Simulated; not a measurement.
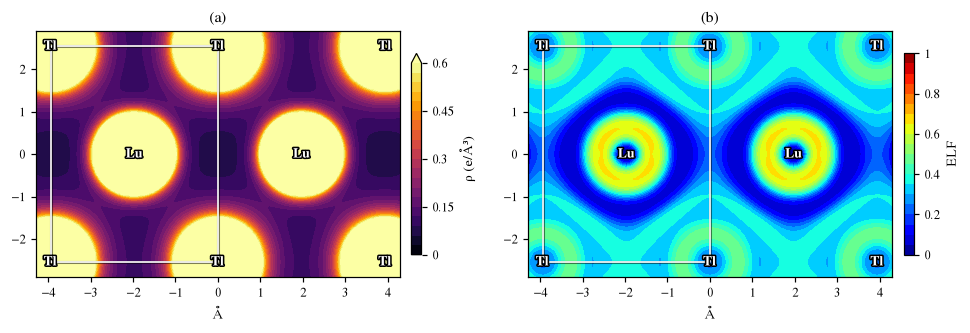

The picture shows: LuTl. (a) valence charge density (pseudo); (b) ELF on the (110) plane of the conventional cell.

Space group P4/mmm; a structure from a database of computed crystals, not necessarily the ambient phase.

These are results of Kohn-Sham DFT of a periodic cell, r2SCAN with rVV10, built-in PAW accurate, not measurements.

The density is the valence pseudo-density of a PAW calculation; it isn't the true density close to the nuclei.

Input file:

```
crystal:
  lattice:
    - [3.59487201, 0.0, 0.0]
    - [0.0, 3.59487201, 0.0]
    - [0.0, 0.0, 3.94150676]
  atoms:
    - { symbol: Tl, position: [0.5, 0.5, 0.5] }
    - { symbol: Lu, position: [0.0, 0.0, 0.0] }
hamiltonian:
  xc: r2scan
  pseudopotentials: { kind: paw, level: accurate }
  dispersion: rvv10
kpoints:
  mp_grid: { grid: [7, 7, 7] }
scf:
  occupations: { method: tetrahedron }
output:
  forces: true
  stress: true
  efg: {}
  write_density: true
  write_potential: true
  elf: true
  volumetric_format: npy
```

Launched as:

```sh
dft run input.yaml --threads 2 --pin off --max-ram 5120MiB --backend cpu --events-out ev --progress --plain --runs-dir out
```

Below, planes, directions and counts refer to the conventional cell (a = 3.59 Å, b = 3.59 Å, c = 3.94 Å, α = 90.00°, β = 90.00°, γ = 90.00°).

Describe what can be read from this map.

Answer. The plane passes through Tl and Lu nuclei.
Lu–Tl (3.22 Å): ρ at the midpoint is about 0.16 e/Å³; the ELF is about 0.30 at the midpoint and 0.10 at its lowest between the atoms (no localised pair shows between them).
Between the atoms the lowest density in this plane is 0.08 e/Å³.
The features right at Tl and Lu lie inside the PAW spheres, where the map follows smoothed inner orbitals and isn't to be read closely.

Time and hardware: the run behind this (2 atoms in its input) took 17 s of wall time on 2 threads of Arm Neoverse V1, with a peak memory of 0.75 GiB. The host was shared, so the time is rough. The program was a development build.
